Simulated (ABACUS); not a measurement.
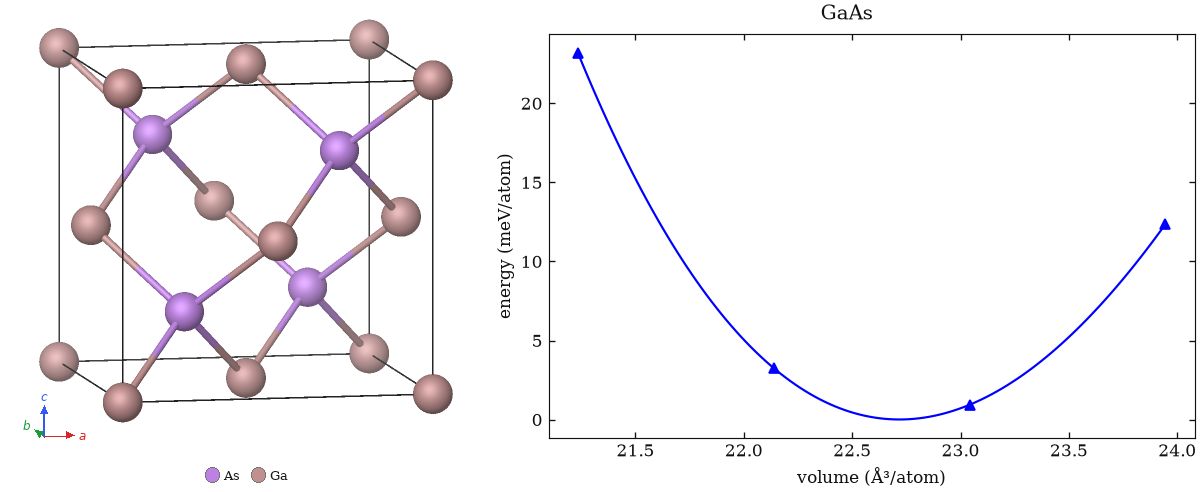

The picture above shows the energy against volume for GaAs, space group F-43m (No. 216). The conventional cell is drawn beside the plot.

The given structure:
```
CELL_PARAMETERS angstrom
0.00000 2.82685 2.82685
2.82685 0.00000 2.82685
2.82685 2.82685 0.00000
ATOMIC_POSITIONS crystal
As 0.75000 0.75000 0.75000
Ga 0.00000 0.00000 0.00000
```

Computed with ABACUS 3.10.1: DFT in plane waves or numerical atomic orbitals with pseudopotentials, no spin polarisation; energies at scaled volumes of the given cell, shape and fractions fixed, counted from the fit's minimum, third-order Birch-Murnaghan fit. Level: AM05.

| setting | value |
| --- | --- |
| k mesh | 6×6×6 |
| occupations | Fermi–Dirac |
| smearing width | 0.05 eV |
| potentials | PseudoDojo NC SR 0.4 PBEsol stringent |
| wave cutoff | 1551 eV |
| density cutoff | 6204 eV |
| program settings | basis pw |

From this curve and the settings, what does the calculation give for the pressure at the same points?

The pressure falls from 5.31 GPa at volume 21.23 Å³/atom to −3.06 GPa at 23.95 Å³/atom, and changes sign near 22.73 Å³/atom.

```csv
volume (Å³/atom),pressure (GPa)
21.23,5.31
22.14,1.82
23.04,-0.96
23.95,-3.06
```

Timing: 5 timed runs behind this (AM05 equation of state; inputs of 2 atoms) took 12 to 51 s of wall time each (median 13 s), on 4 MPI ranks of Intel Xeon Platinum 8488C (Sapphire Rapids). Launch command: `OMP_NUM_THREADS=1 mpirun -np 4 abacus > log`. The hosts were shared with other jobs, which can slow a run.
